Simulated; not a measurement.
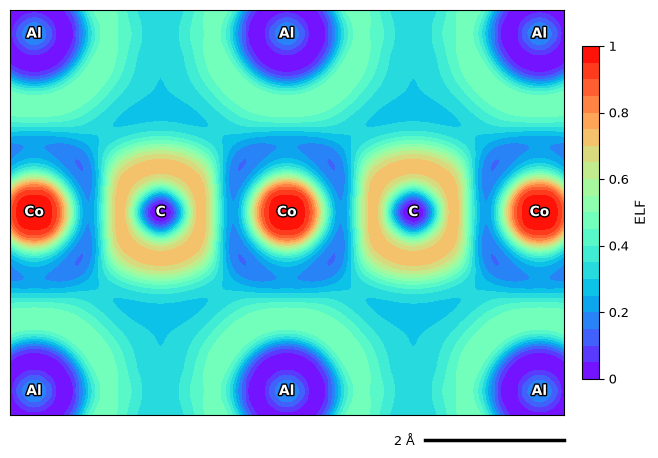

The picture shows: AlCo3C. Electron localisation function on the (101̄) plane of the conventional cell.

Space group Pm-3m; a structure from a database of computed crystals, not necessarily the ambient phase; computed pressure about 16 GPa in this cell; the program warned that a starting moment wasn't kept; spin-polarised, but the moments vanished.

Theory: Kohn-Sham DFT of a periodic cell, PBE, built-in PAW.

Core electrons are frozen (PAW), and the valence fields are smoothed inside the atomic spheres.

```yaml
crystal:
  lattice:
    - [3.64691, 0.00000, 0.00000]
    - [0.00000, 3.64691, 0.00000]
    - [0.00000, 0.00000, 3.64691]
  atoms:
    - { symbol: Co, position: [0.50000, 0.50000, 0.00000] }
    - { symbol: Co, position: [0.50000, 0.00000, 0.50000] }
    - { symbol: Co, position: [0.00000, 0.50000, 0.50000] }
    - { symbol: Al, position: [0.00000, 0.00000, 0.00000] }
    - { symbol: C, position: [0.50000, 0.50000, 0.50000] }
```

Q: What does the map show?

A:
- The section cuts through Co, Al and C sites.
- Co–C (1.82 Å): the ELF peaks at about 0.75 in the valence shell of C, 0.6 Å from its nucleus, and is about 0.30 at the midpoint.
- Al–Co (2.58 Å): the ELF is about 0.40 at the midpoint.
- The features right at Co lie inside the PAW spheres, where the map follows smoothed inner orbitals and isn't to be read closely.

Q: Does the calculation give a band gap?

A: It is gapless in this calculation (a metal or semimetal).

The PBE single point behind this (5 atoms in its input) took 8.9 s (wall time) on 2 threads of Intel Xeon at 2.7 GHz, with a peak memory of 0.43 GiB. Command: `dft run input.yaml --threads 2 --pin off --max-ram 5120MiB --backend cpu --events-out ev --progress --plain --runs-dir out`. The host was shared with other jobs. The program was a development build.
